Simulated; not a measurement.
# GaP: a line through a two-coordinate scan, part 2 of 2

One line of a two-coordinate grid on GaP (F-43m, No. 216; 2 atoms in the cell): amplitude of mode 4 (345 cm⁻¹) is varied, at amplitude of mode 5 (345 cm⁻¹) = −0.035 Å.

DFT PBE, scalar-relativistic, plane waves, PAW. Earlier steps stand in the parts before.

## 6. The run at (−0.070 Å, −0.035 Å)

The input, input.yaml:

```yaml
crystal:
  lattice:
    - [0.0, 2.752791938, 2.752791938]
    - [2.752791938, 0.0, 2.752791938]
    - [2.752791938, 2.752791938, 0.0]
  atoms:
    - { symbol: Ga, position: [-0.0028241161, 0.0084723484, 0.0028241161] }
    - { symbol: P, position: [0.7563571822, 0.7309284533, 0.7436428178] }
basis:
  ecutwfc: 420
kpoints:
  mp_grid: { grid: [8, 8, 8] }
hamiltonian:
  xc: pbe
  pseudopotentials: { kind: paw, paw: { folder: soft_1 } }
scf:
  occupations: { method: gaussian, width: 0.05 }
output:
  forces: true
  stress: true
  eigenvalues: true
```

On the command line:

```sh
> dft run input.yaml --threads 1 --pin off --max-ram 2048MiB --backend cpu --events-out ev --progress --plain --runs-dir out
```

Log:

```text
Warning: RAYON_NUM_THREADS=1 ignored (pool sized by the plan → 1); use --threads N
Engine: dft, x86_64-unknown-linux-gnu
Pseudopotentials: kind: paw
Pseudopotential: Ga, paw, valence charge 13, recommended cutoff 420 eV (normal), <dir>
Pseudopotential: P, paw, valence charge 5, recommended cutoff 420 eV (normal), <dir>
Functional definition: PBE
  parameter kappa = 0.804
  parameter beta = 0.06672455060314922
  exchange = pbe_x(kappa = kappa, mu = beta*pi^2/3)
  correlation = pbe_c(beta = beta)
Crystal: 2 atoms, lattice volume = 41.721 Å³
Basis set: ecut = 420 eV, 869 PW (Γ), exchange–correlation on 54×54×54 points (8 copies of the dense FFT grid, shifted against one another)
Bands: 13, of which v1, the nominal top of the filled ones, is band 9 counted from 1 (8 counted from 0)
Symmetry: 1 space group operations
Space group: P1 (ITA 1), of the structure as read, at distance tolerance 3.5e-5 Å
k-points: 260 of 512 (time reversal used)
Non-local potential: Ga, projectors of the file, l = 0: 2, l = 1: 2, l = 2: 3, l = 3: 1
Non-local potential: P, projectors of the file, l = 0: 2, l = 1: 2, l = 2: 1
PAW form: soft (Blöchl's): semilocal exchange-correlation on the pseudo side does not see the compensation charge
PAW one-centre angular grid: Ga, 590 points (default); XC on 64 Gauss nodes
PAW one-centre angular grid: P, 110 points (default); XC on 64 Gauss nodes
Initial density: superposition of atomic densities (chi_scale 0.1, normalization cell, long waves kept (reshape's long-wave potential 0.00 eV rms))
Initial wavefunctions: pseudopotential atomic-orbital guess
Functional: x = pbe(κ = 0.804, μ = 0.2195149727645171), c = pbe(β = 0.06672455060314922)
SCF iter   1: F=—  HF=-4539.646825 eV  |F-HF|=—  |Δ(HF+E_count)|=         —  Δρ=4.53e-2  dr2=6.92e-1  ethr=3.10e-3  ⟨swp⟩=6.2  Hψ=23377  notcnv=0
preconditioner: auto → none  [insulator: Δε(μ)=1.371 eV  Ē_g=15.218 eV  σ=0.050 eV  W_gap=1.00  n_scr=14 (ndim 8)  ℏωp=24.4 eV  f_vac=0.000  D(μ)=0.00/eV (n_scr^D=0)  ε∞_Penn≈3.6]
SCF iter   2: F=—  HF=-4539.509918 eV  |F-HF|=—  |Δ(HF+E_count)|=   1.37e-1  Δρ=2.12e-2  dr2=1.02e-1  ethr=3.10e-3  ⟨swp⟩=2.1  Hψ=6739  notcnv=0
SCF iter   3: F=—  HF=-4539.506325 eV  |F-HF|=—  |Δ(HF+E_count)|=   3.59e-3  Δρ=5.76e-3  dr2=1.33e-2  ethr=5.67e-4  ⟨swp⟩=3.0  Hψ=6761  notcnv=0
SCF iter   4: F=—  HF=-4539.503020 eV  |F-HF|=—  |Δ(HF+E_count)|=   3.31e-3  Δρ=2.13e-3  dr2=7.80e-4  ethr=7.39e-5  ⟨swp⟩=2.0  Hψ=6760  notcnv=0
SCF iter   5: F=—  HF=-4539.502615 eV  |F-HF|=—  |Δ(HF+E_count)|=   4.05e-4  Δρ=4.42e-4  dr2=3.37e-5  ethr=4.33e-6  ⟨swp⟩=2.4  Hψ=5511  notcnv=0
SCF iter   6: F=—  HF=-4539.502636 eV  |F-HF|=—  |Δ(HF+E_count)|=   2.07e-5  Δρ=4.40e-5  dr2=3.92e-7  ethr=1.87e-7  ⟨swp⟩=2.8  Hψ=5723  notcnv=0
SCF iter   7: F=-4539.502636 eV  HF=-4539.502636 eV  |F-HF|=1.77e-8  |Δ(HF+E_count)|=   6.52e-8  Δρ=5.68e-6  dr2=1.11e-8  ethr=5.56e-10  ⟨swp⟩=7.0  Hψ=19454  notcnv=0
SCF 1 converged in 7 iterations: F = -4539.502636 eV  dr2 = 1.11e-8
SCF converged after 7 iterations
Free energy (F): -4539.502636 eV
Harris-Foulkes:  -4539.502636 eV  (|F-HF|=1.77e-8)
Internal energy: -4539.502636 eV  (E = F + TS)
E sigma→0 (E₀):  -4539.502636 eV
Fermi energy:    7.552629 eV
--- Per-component energies (eV) ---
  E_band       = -64.236735
  E_kinetic    = 179.986032
  E_local      = -1696.678769  (includes V_loc(G=0)·N_el)
  E_nonlocal   = -60.249295
  E_hartree    = 1022.451334
  E_xc         = -135.951842
  E_vxc        = -116.639722  (∫ρ·V_xc dr)
  E_paw        = -2550.147721  (= ΣΔE_a)
  E_vpaw       = -415.554798  (= ΣTr[D̂ρ^β])
  E_aug_tail   = -0.000248  (compensation charges beyond the density's cutoff)
  E_ewald      = -1298.912127
  E_smearing   = -0.000000  (= −TS)
  E_closure    = 0.000000  (closes the sum)
  Σ components = -4539.502636   (vs F -4539.502636, Δ=0.00e0)
--- Forces (eV/Å), atoms counted from 1 ---
  atom   1  Ga    -0.94440857     0.14401329    -0.48131050
  atom   2  P      0.94439278    -0.14401020     0.48130292
  max |Σ_I F_I| component: 1.58e-5 eV/Å
--- Stress (GPa, compression-positive) ---
        0.222037      -1.332133       0.419257
       -1.332133       0.616310      -2.629970
        0.419257      -2.629970       0.513740
  P = ⅓ Tr σ = 0.4507 GPa (4.507 kbar)
--- Band table (eV; the first three rows and the last of 260) ---
  k-point 0: bands = ["-7.8329", "-7.8140", "-7.8010", "-7.7220", "-7.7210", "-5.5711", "6.3415", "6.7153", "6.9999", "8.2777", "10.4435", "10.5596", "10.8155"]
  k-point 1: bands = ["-7.8384", "-7.8142", "-7.7967", "-7.7221", "-7.7210", "-5.3768", "4.9629", "6.2812", "6.7618", "9.0140", "10.7406", "10.9673", "11.2632"]
  k-point 2: bands = ["-7.8601", "-7.8054", "-7.7886", "-7.7212", "-7.7197", "-4.8244", "2.7949", "5.8378", "6.3469", "8.8003", "11.1516", "11.7534", "12.8825"]
  k-point 259: bands = ["-7.8888", "-7.8015", "-7.7918", "-7.7151", "-7.7143", "-3.7158", "0.5595", "5.3855", "5.7795", "8.1054", "11.0294", "11.5569", "14.7855"]
```

Run time: 13 s. Hardware: 1 thread of Intel Xeon Platinum 8259CL at 2.50GHz (Skylake/Cascade Lake), shared host; peak memory 0.5 GiB.

Energy on the map's scale: 0.060 eV.

## 7. Grid point (−0.035 Å, −0.035 Å)

input.yaml, as its differences from that of step 6:

```diff
@@ -6,4 +6,4 @@
   atoms:
-    - { symbol: Ga, position: [-0.0028241161, 0.0084723484, 0.0028241161] }
-    - { symbol: P, position: [0.7563571822, 0.7309284533, 0.7436428178] }
+    - { symbol: Ga, position: [0.0, 0.0056482323, 0.0] }
+    - { symbol: P, position: [0.75, 0.7372856355, 0.75] }
 basis:
```

On the command line:

```sh
> dft run input.yaml --threads 1 --pin off --max-ram 2048MiB --backend cpu --events-out ev --progress --plain --runs-dir out
```

Log:

```text
Warning: RAYON_NUM_THREADS=1 ignored (pool sized by the plan → 1); use --threads N
[... 9 set-up lines as earlier in the session ...]
Crystal: 2 atoms, lattice volume = 41.721 Å³
Basis set: ecut = 420 eV, 869 PW (Γ), exchange–correlation on 54×54×54 points (8 copies of the dense FFT grid, shifted against one another)
Bands: 13, of which v1, the nominal top of the filled ones, is band 9 counted from 1 (8 counted from 0)
Symmetry: 2 space group operations
Space group: Cm (ITA 8), of the structure as read, at distance tolerance 3.5e-5 Å
k-points: 150 of 512 (time reversal used)
[... 8 set-up lines as earlier in the session ...]
SCF iter   1: F=—  HF=-4539.680191 eV  |F-HF|=—  |Δ(HF+E_count)|=         —  Δρ=4.53e-2  dr2=6.86e-1  ethr=3.10e-3  ⟨swp⟩=6.3  Hψ=13519  notcnv=0
preconditioner: auto → none  [insulator: Δε(μ)=1.526 eV  Ē_g=15.216 eV  σ=0.050 eV  W_gap=1.00  n_scr=14 (ndim 8)  ℏωp=24.4 eV  f_vac=0.000  D(μ)=0.00/eV (n_scr^D=0)  ε∞_Penn≈3.6]
SCF iter   2: F=—  HF=-4539.545835 eV  |F-HF|=—  |Δ(HF+E_count)|=   1.34e-1  Δρ=2.12e-2  dr2=1.02e-1  ethr=3.10e-3  ⟨swp⟩=2.1  Hψ=3901  notcnv=0
SCF iter   3: F=—  HF=-4539.542342 eV  |F-HF|=—  |Δ(HF+E_count)|=   3.49e-3  Δρ=5.71e-3  dr2=1.33e-2  ethr=5.67e-4  ⟨swp⟩=3.0  Hψ=3901  notcnv=0
SCF iter   4: F=—  HF=-4539.538932 eV  |F-HF|=—  |Δ(HF+E_count)|=   3.41e-3  Δρ=2.11e-3  dr2=7.62e-4  ethr=7.39e-5  ⟨swp⟩=2.0  Hψ=3900  notcnv=0
SCF iter   5: F=—  HF=-4539.538537 eV  |F-HF|=—  |Δ(HF+E_count)|=   3.95e-4  Δρ=4.40e-4  dr2=3.33e-5  ethr=4.23e-6  ⟨swp⟩=2.4  Hψ=3178  notcnv=0
SCF iter   6: F=—  HF=-4539.538555 eV  |F-HF|=—  |Δ(HF+E_count)|=   1.83e-5  Δρ=4.31e-5  dr2=3.71e-7  ethr=1.85e-7  ⟨swp⟩=2.9  Hψ=3313  notcnv=0
SCF iter   7: F=-4539.538555 eV  HF=-4539.538555 eV  |F-HF|=1.76e-8  |Δ(HF+E_count)|=   9.20e-8  Δρ=5.49e-6  dr2=1.02e-8  ethr=5.56e-10  ⟨swp⟩=6.9  Hψ=11097  notcnv=0
SCF 1 converged in 7 iterations: F = -4539.538555 eV  dr2 = 1.02e-8
SCF converged after 7 iterations
Free energy (F): -4539.538555 eV
Harris-Foulkes:  -4539.538555 eV  (|F-HF|=1.76e-8)
Internal energy: -4539.538555 eV  (E = F + TS)
E sigma→0 (E₀):  -4539.538555 eV
Fermi energy:    7.531187 eV
--- Per-component energies (eV) ---
  E_band       = -64.057155
  E_kinetic    = 179.938101
  E_local      = -1696.188345  (includes V_loc(G=0)·N_el)
  E_nonlocal   = -60.236886
  E_hartree    = 1022.344468
  E_xc         = -135.930414
  E_vxc        = -116.614557  (∫ρ·V_xc dr)
  E_paw        = -2550.193655  (= ΣΔE_a)
  E_vpaw       = -415.641403  (= ΣTr[D̂ρ^β])
  E_aug_tail   = -0.000248  (compensation charges beyond the density's cutoff)
  E_ewald      = -1299.271575
  E_smearing   = -0.000000  (= −TS)
  E_closure    = -0.000000  (closes the sum)
  Σ components = -4539.538555   (vs F -4539.538555, Δ=0.00e0)
--- Forces (eV/Å), atoms counted from 1 ---
  atom   1  Ga    -0.47527953     0.07184131    -0.47527953
  atom   2  P      0.47527069    -0.07184012     0.47527069
  max |Σ_I F_I| component: 8.84e-6 eV/Å
--- Stress (GPa, compression-positive) ---
        0.171101      -1.311840       0.210215
       -1.311840       0.269947      -1.311840
        0.210215      -1.311840       0.171101
  P = ⅓ Tr σ = 0.2040 GPa (2.040 kbar)
--- Band table (eV; the first three rows and the last of 150) ---
  k-point 0: bands = ["-7.8081", "-7.7953", "-7.7899", "-7.7059", "-7.7056", "-5.5708", "6.4780", "6.7029", "6.8983", "8.2789", "10.4868", "10.5776", "10.7259"]
  k-point 1: bands = ["-7.8135", "-7.7968", "-7.7859", "-7.7059", "-7.7056", "-5.3769", "5.0626", "6.3093", "6.6502", "8.9829", "10.7945", "11.0086", "11.1636"]
  k-point 2: bands = ["-7.8378", "-7.7884", "-7.7777", "-7.7048", "-7.7043", "-4.8275", "2.8842", "5.8892", "6.2408", "8.7478", "11.2230", "11.6278", "12.8928"]
  k-point 149: bands = ["-7.8692", "-7.7814", "-7.7761", "-7.6992", "-7.6987", "-3.6761", "0.4534", "5.4851", "5.7067", "8.1641", "11.1820", "11.4881", "14.8338"]
```

Run time: 8.5 s. Hardware: 1 thread of Intel Xeon Platinum 8259CL at 2.50GHz (Skylake/Cascade Lake), shared host; peak memory 0.43 GiB.

Energy on the map's scale: 0.024 eV.

## 8. What came out

The summary covers parts 1 to 2.

```
amplitude of mode 4 (345 cm⁻¹), largest displacement (Å)  step  energy (eV)  slope (eV per Å)  pressure (GPa)  band gap on the k-mesh (eV)  largest force on an atom (eV/Å)
                                                  −0.175     3        0.305              −3.3            2.14                         0.55                             2.34
                                                  −0.140     4        0.201              −2.7            1.43                         0.75                             1.93
                                                  −0.105     5        0.119              −2.0            0.86                         0.95                             1.50
                                                  −0.070     6        0.060              −1.4            0.45                         1.11                             1.07
                                                  −0.035     7        0.024              −0.7            0.20                         1.27                             0.68
                                                   0.000     –        0.012               0.0            0.12                         1.38                             0.47
                                                   0.035     –        0.024               0.7            0.20                         1.27                             0.68
                                                   0.070     –        0.060               1.4            0.45                         1.11                             1.07
                                                   0.105     –        0.119               2.0            0.86                         0.95                             1.50
                                                   0.140     –        0.201               2.7            1.43                         0.75                             1.93
                                                   0.175     –        0.305               3.3            2.14                         0.55                             2.34
```

Energies count from the relaxed high-symmetry cell. Rows without a step come from runs not printed here or follow by symmetry. Slopes come from the forces (and the stress, where the cell changes), not from differences of energies.

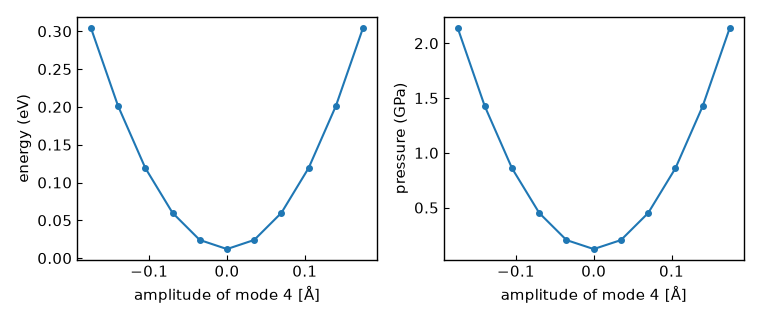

Energy and pressure along the line.

**Reading.** The lowest point of the line is at 0.000 Å, 0.012 eV from the zero. Energies and slopes round the minimum, fitted together, put the minimum at 0.0000 Å, with a curvature of about 20 eV per Å². The highest point computed, at −0.175 Å, lies 0.293 eV above the lowest. This is one cut through a surface in two coordinates; the map's lowest point lies off it.

The gaps are Kohn-Sham values of a semilocal functional, not quasiparticle or optical gaps. Such gaps usually fall short of the measured ones.
